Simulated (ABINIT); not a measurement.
# ZrPbO3: oneshot calculation (part 1 of 2)

- system: ZrPbO3 (Pm-3m, 5 atoms in the cell)
- method: Kohn-Sham DFT of a periodic cell, PBEsol, PseudoDojo NC SR PBEsol v0.4.1 standard, no spin polarisation (ABINIT 10.8.3)

The structure derives from a Materials Project entry.

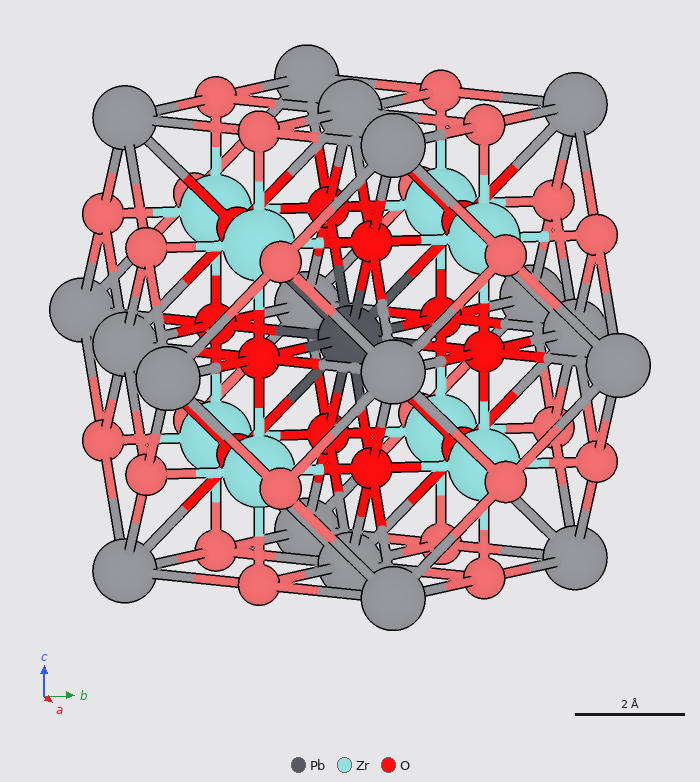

Figure 1. The input geometry (ball-and-stick view of the cell of the calculation, seen slightly off an axis; neighbours outside the cell are drawn fainter). An atom can appear more than once, as a periodic image.

Input:
```
# Datasets
ndtset 3

# Pseudopotentials
pp_dirpath "./"
pseudos "Pb.upf, Zr.upf, O.upf"

# Structure
acell 7.9537306469 7.9537306469 7.9537306469
rprim
     1.0000000000     0.0000000000     0.0000000000
     0.0000000000     1.0000000000     0.0000000000
     0.0000000000     0.0000000000     1.0000000000
ntypat 3
znucl 82 40 8
natom 5
typat 1 2 3 3 3
xred
            1/2            1/2            1/2
            0.0            0.0            0.0
            0.0            1/2            0.0
            0.0            0.0            1/2
            1/2            0.0            0.0

# Plane-wave basis
ecut 36.0

# k points
kptopt 1
ngkpt 4 4 4
nshiftk 1
shiftk 0.0 0.0 0.0
istwfk *1

# Exchange and correlation
ixc -116133

# Bands and occupations
occopt 1

# SCF cycle
nstep 80
diemac 6.0

# Output
iomode 3
prteig 0
prtebands 0

# Dataset 1: ground state
nband1 22
tolvrs1 1.0e-12
prtden1 1
prtwf1 0

# Dataset 2: empty bands at fixed density
iscf2 -2
getden2 1
nband2 34
nbdbuf2 4
tolwfr2 1.0e-12
nstep2 120
prtden2 0

# Dataset 3: self-energy
optdriver3 4
getwfk3 2
nband3 30
ecutsigx3 36.0
ecutwfn3 36.0
symsigma3 1
gwcalctyp3 5
ixc_sigma3 40
getden3 1
fftgw3 01
gw_qprange3 0
```

Machine: 1 thread of Arm Neoverse V1, 112 GiB of memory available, shared host.

Launch command:
```bash
abinit run.abi > log 2>&1
```

What the program printed:
```
.Version 10.8.3 of ABINIT
 DATASET    1 : space group Pm -3 m (#221); Bravais cP (primitive cubic)
================================================================================
 Values of the parameters that define the memory need for DATASET  1.
     intxc =       0    ionmov =       0      iscf =       7    lmnmax =       6
     lnmax =       6     mgfft =      45  mpssoang =       3    mqgrid =    3001
     natom =       5  nloc_mem =       1    nspden =       1   nspinor =       1
    nsppol =       1      nsym =      48    n1xccc =    2501    ntypat =       3
    occopt =       1   xclevel =       2
       mpw =        5232          nfft =       91125          nkpt =          10
================================================================================
================================================================================

 DATASET    2 : space group Pm -3 m (#221); Bravais cP (primitive cubic)
================================================================================
 Values of the parameters that define the memory need for DATASET  2.
     intxc =       0    ionmov =       0      iscf =      -2    lmnmax =       6
     lnmax =       6     mgfft =      45  mpssoang =       3    mqgrid =    3001
     natom =       5  nloc_mem =       1    nspden =       1   nspinor =       1
    nsppol =       1      nsym =      48    n1xccc =    2501    ntypat =       3
    occopt =       1   xclevel =       2
       mpw =        5232          nfft =       91125          nkpt =          10
================================================================================
================================================================================

 DATASET    3 : space group Pm -3 m (#221); Bravais cP (primitive cubic)
================================================================================
 Values of the parameters that define the memory need for DATASET  3.
     intxc =       0    ionmov =       0      iscf =       7    lmnmax =       6
     lnmax =       6     mgfft =      45  mpssoang =       3    mqgrid =    3001
     natom =       5  nloc_mem =       1    nspden =       1   nspinor =       1
    nsppol =       1      nsym =      48    n1xccc =    2501    ntypat =       3
    occopt =       1   xclevel =       0
       mpw =        5232          nfft =       91125          nkpt =          10
================================================================================
================================================================================

--------------------------------------------------------------------------------
------------- Echo of variables that govern the present computation ------------
--------------------------------------------------------------------------------
 -outvars: echo values of preprocessed input variables --------
            acell      7.9537306469E+00  7.9537306469E+00  7.9537306469E+00 Bohr
              amu      2.07200000E+02  9.12240000E+01  1.59994000E+01
           diemac      6.00000000E+00
             ecut      3.60000000E+01 Hartree
         ecutsigx1     0.00000000E+00 Hartree
         ecutsigx2     0.00000000E+00 Hartree
         ecutsigx3     3.60000000E+01 Hartree
          ecutwfn1     0.00000000E+00 Hartree
          ecutwfn2     0.00000000E+00 Hartree
          ecutwfn3     3.60000000E+01 Hartree
            fftgw1         21
            fftgw2         21
            fftgw3          1
           getden1          0
           getden2          1
           getden3          1
           getwfk1          0
           getwfk2          0
           getwfk3          2
        gwcalctyp1          0
        gwcalctyp2          0
        gwcalctyp3          5
             iscf1          7
             iscf2         -2
             iscf3          7
              ixc     -116133
        ixc_sigma1          1
        ixc_sigma2          1
        ixc_sigma3         40
           jdtset        1    2    3
                       outvar_i_n : Printing only first  50 k-points.
         kptrlatt        4    0    0      0    4    0      0    0    4
          kptrlen      3.18149226E+01
            natom           5
            nband1         22
            nband2         34
            nband3         30
          nbandhf          22
           nbdbuf1          0
           nbdbuf2          4
           nbdbuf3          0
           ndtset           3
            ngfft          45      45      45
             nkpt          10
           nkpthf          64
          npwsigx1          0
          npwsigx2          0
          npwsigx3       5185
            nstep1         80
            nstep2        120
            nstep3         80
             nsym          48
           ntypat           3
        optdriver1          0
        optdriver2          0
        optdriver3          4
           prtden1          1
           prtden2          0
           prtden3          1
        prtebands           0
           prteig           0
            prtwf1          0
            prtwf2          1
            prtwf3          1
          spgroup         221
           tolvrs1     1.00000000E-12
           tolvrs2     0.00000000E+00
           tolvrs3     0.00000000E+00
           tolwfr1     0.00000000E+00
           tolwfr2     1.00000000E-12
           tolwfr3     0.00000000E+00
            typat      1  2  3  3  3
          usefock1          0
          usefock2          0
          usefock3          1
           xangst      2.1044664986E+00  2.1044664986E+00  2.1044664986E+00
                       0.0000000000E+00  0.0000000000E+00  0.0000000000E+00
                       0.0000000000E+00  2.1044664986E+00  0.0000000000E+00
                       0.0000000000E+00  0.0000000000E+00  2.1044664986E+00
                       2.1044664986E+00  0.0000000000E+00  0.0000000000E+00
            xcart      3.9768653235E+00  3.9768653235E+00  3.9768653235E+00
                       0.0000000000E+00  0.0000000000E+00  0.0000000000E+00
                       0.0000000000E+00  3.9768653235E+00  0.0000000000E+00
                       0.0000000000E+00  0.0000000000E+00  3.9768653235E+00
                       3.9768653235E+00  0.0000000000E+00  0.0000000000E+00
             xred      5.0000000000E-01  5.0000000000E-01  5.0000000000E-01
                       0.0000000000E+00  0.0000000000E+00  0.0000000000E+00
                       0.0000000000E+00  5.0000000000E-01  0.0000000000E+00
                       0.0000000000E+00  0.0000000000E+00  5.0000000000E-01
                       5.0000000000E-01  0.0000000000E+00  0.0000000000E+00
            znucl       82.00000   40.00000    8.00000

================================================================================

 chkinp: Checking input parameters for consistency, jdtset=   1.

 chkinp: Checking input parameters for consistency, jdtset=   2.

 chkinp: Checking input parameters for consistency, jdtset=   3.

================================================================================
== DATASET  1 ==================================================================

--- !DatasetInfo
iteration_state: {dtset: 1, }
dimensions: {natom: 5, nkpt: 10, mband: 22, nsppol: 1, nspinor: 1, nspden: 1, mpw: 5232, }
cutoff_energies: {ecut:  36.0, pawecutdg:  -1.0, }
electrons: {nelect:   4.40000000E+01, charge:   0.00000000E+00, occopt:   1.00000000E+00, tsmear:   1.00000000E-02, }
meta: {optdriver: 0, ionmov: 0, optcell: 0, iscf: 7, paral_kgb: 0, }
...

 Real(R)+Recip(G) space primitive vectors, cartesian coordinates (Bohr,Bohr^-1):
 R(1)=  7.9537306  0.0000000  0.0000000  G(1)=  0.1257272  0.0000000  0.0000000
 R(2)=  0.0000000  7.9537306  0.0000000  G(2)=  0.0000000  0.1257272  0.0000000
 R(3)=  0.0000000  0.0000000  7.9537306  G(3)=  0.0000000  0.0000000  0.1257272
 Unit cell volume ucvol=  5.0316757E+02 bohr^3
 Angles (23,13,12)=  9.00000000E+01  9.00000000E+01  9.00000000E+01 degrees

 getcut: wavevector=  0.0000  0.0000  0.0000  ngfft=  45  45  45
         ecut(hartree)=     36.000   => boxcut(ratio)=   2.04817

--- Pseudopotential description ------------------------------------------------
- pspini: atom type   1  psp file is ./Pb.upf
  82.00000  14.00000  180301                  znucl, zion, pspdat
12 -116133 2 -1 1678                          pspcod,pspxc,lmax,lloc,mmax
     nproj     2     2     2

- pspini: atom type   2  psp file is ./Zr.upf
  40.00000  12.00000  180301                  znucl, zion, pspdat
12 -116133 2 -1 1604                          pspcod,pspxc,lmax,lloc,mmax
     nproj     2     2     2

- pspini: atom type   3  psp file is ./O.upf
   8.00000   6.00000  180301                  znucl, zion, pspdat
12 -116133 2 -1 936                           pspcod,pspxc,lmax,lloc,mmax
     nproj     2     2     1

   3.60366853E+03                                ecore*ucvol(ha*bohr**3)
--------------------------------------------------------------------------------

================================================================================

--- !BeginCycle
iteration_state: {dtset: 1, }
solver: {iscf: 7, nstep: 80, nline: 4, wfoptalg: 0, }
tolerances: {tolvrs: 1.00E-12, }
...

     iter   Etot(hartree)      deltaE(h)  residm     vres2
 ETOT  1  -169.63068058457    -1.696E+02 1.793E-01 4.156E+02
 ETOT  2  -170.51051440295    -8.798E-01 4.263E-02 7.647E+01
 ETOT  3  -170.52421426311    -1.370E-02 2.430E-03 3.861E+00
 ETOT  4  -170.52272919104     1.485E-03 4.057E-04 1.218E+01
 ETOT  5  -170.52635233170    -3.623E-03 5.244E-05 2.095E-02
 ETOT  6  -170.52637581379    -2.348E-05 2.289E-05 5.111E-02
 ETOT  7  -170.52636224416     1.357E-05 1.693E-06 9.960E-02
 ETOT  8  -170.52639084427    -2.860E-05 6.133E-07 8.337E-04
 ETOT  9  -170.52639108485    -2.406E-07 1.389E-07 1.816E-04
 ETOT 10  -170.52639113208    -4.722E-08 2.721E-08 3.658E-06
 ETOT 11  -170.52639113495    -2.867E-09 5.848E-09 3.706E-07
 ETOT 12  -170.52639113556    -6.121E-10 1.134E-09 2.842E-08
 ETOT 13  -170.52639113563    -7.739E-11 2.499E-10 2.410E-08
 ETOT 14  -170.52639113567    -3.061E-11 4.654E-11 2.959E-09
 ETOT 15  -170.52639113568    -9.891E-12 1.080E-11 4.562E-10
 ETOT 16  -170.52639113567     3.865E-12 1.122E-12 5.829E-11
 ETOT 17  -170.52639113567     1.933E-12 3.580E-13 2.177E-12
 ETOT 18  -170.52639113567     2.842E-13 5.894E-14 2.301E-13

 At SCF step   18       vres2   =  2.30E-13 < tolvrs=  1.00E-12 =>converged.

 Cartesian components of stress tensor (hartree/bohr^3)
  sigma(1 1)=  2.77746762E-04  sigma(3 2)=  0.00000000E+00
  sigma(2 2)=  2.77746762E-04  sigma(3 1)=  0.00000000E+00
  sigma(3 3)=  2.77746762E-04  sigma(2 1)=  0.00000000E+00

--- !ResultsGS
iteration_state: {dtset: 1, }
comment   : Summary of ground state results
lattice_vectors:
- [  7.9537306,   0.0000000,   0.0000000, ]
- [  0.0000000,   7.9537306,   0.0000000, ]
- [  0.0000000,   0.0000000,   7.9537306, ]
lattice_lengths: [   7.95373,    7.95373,    7.95373, ]
lattice_angles: [ 90.000,  90.000,  90.000, ] # degrees, (23, 13, 12)
lattice_volume:   5.0316757E+02
convergence: {deltae:  2.842E-13, res2:  2.301E-13, residm:  5.894E-14, diffor: null, }
etotal    :  -1.70526391E+02
entropy   :   0.00000000E+00
fermie    :   1.73972132E-01
cartesian_stress_tensor: # hartree/bohr^3
- [  2.77746762E-04,   0.00000000E+00,   0.00000000E+00, ]
- [  0.00000000E+00,   2.77746762E-04,   0.00000000E+00, ]
- [  0.00000000E+00,   0.00000000E+00,   2.77746762E-04, ]
pressure_GPa:  -8.1716E+00
xred      :
- [  5.0000E-01,   5.0000E-01,   5.0000E-01, Pb]
- [  0.0000E+00,   0.0000E+00,   0.0000E+00, Zr]
- [  0.0000E+00,   5.0000E-01,   0.0000E+00,  O]
- [  0.0000E+00,   0.0000E+00,   5.0000E-01,  O]
- [  5.0000E-01,   0.0000E+00,   0.0000E+00,  O]
cartesian_forces: # hartree/bohr
- [ -0.00000000E+00,  -0.00000000E+00,  -0.00000000E+00, ]
- [ -0.00000000E+00,  -0.00000000E+00,  -0.00000000E+00, ]
- [ -0.00000000E+00,  -0.00000000E+00,  -0.00000000E+00, ]
- [ -0.00000000E+00,  -0.00000000E+00,  -0.00000000E+00, ]
- [ -0.00000000E+00,  -0.00000000E+00,  -0.00000000E+00, ]
force_length_stats: {min:   0.00000000E+00, max:   0.00000000E+00, mean:   0.00000000E+00, }
...

 Integrated electronic density in atomic spheres:
 ------------------------------------------------
 Atom  Sphere_radius  Integrated_density
    1        2.00000          9.99978386
    2        2.00000          8.27135529
    3        2.00000          6.15356495
    4        2.00000          6.15356495
    5        2.00000          6.15356495
================================================================================

 ----iterations are completed or convergence reached----
```
